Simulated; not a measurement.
# Which line is the isotropic one? ²⁹Si in LiFeSi₂O₆

LiFeSi₂O₆ (space group C222, No. 21). Its Fe ions each carry a spin of 5/2, and some of their spin density reaches the other nuclei. That density was computed with PBEsol (U = 4 eV on Fe), relaxed atoms and all moments parallel, and scaled down to the polarisation that a field gives above the ordering temperature, as S(S + 1)/(T − θ), with θ set to zero, which leaves the size of the shifts rough. The spread of the sidebands comes from the dipole fields of the ions. The spectra are drawn for 7.05 T (59.7 MHz) and 320 K, with lines of a set width; real ones are often much broader and then run together.

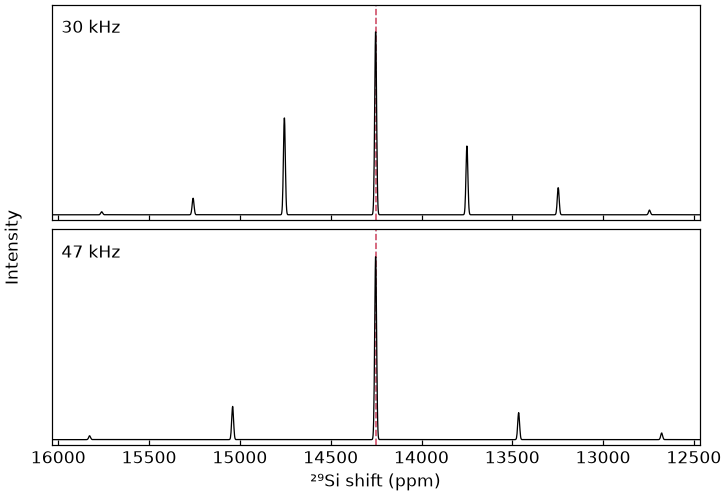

The isotropic lines stand at 14252 ppm (Si(1)) and 14252 ppm (Si(2)) (dashed) in both spectra. All others are sidebands, 503 ppm apart at 30 kHz and 788 ppm at 47 kHz, so they move when the rate changes and give themselves away. Faster spinning also leaves fewer of them. Orbital shifts and those from an anisotropic g aren't included. The run says nothing on whether this crystal structure is the stable one.

Run time: 38 s on 4 threads of AMD EPYC 9R14 (Zen 4), shared host (SCF and fields at the nuclei, PBEsol+U, spin-polarised, LiFeSi2O6, 20 atoms, k-mesh 3×5×4, cutoff 420 eV).
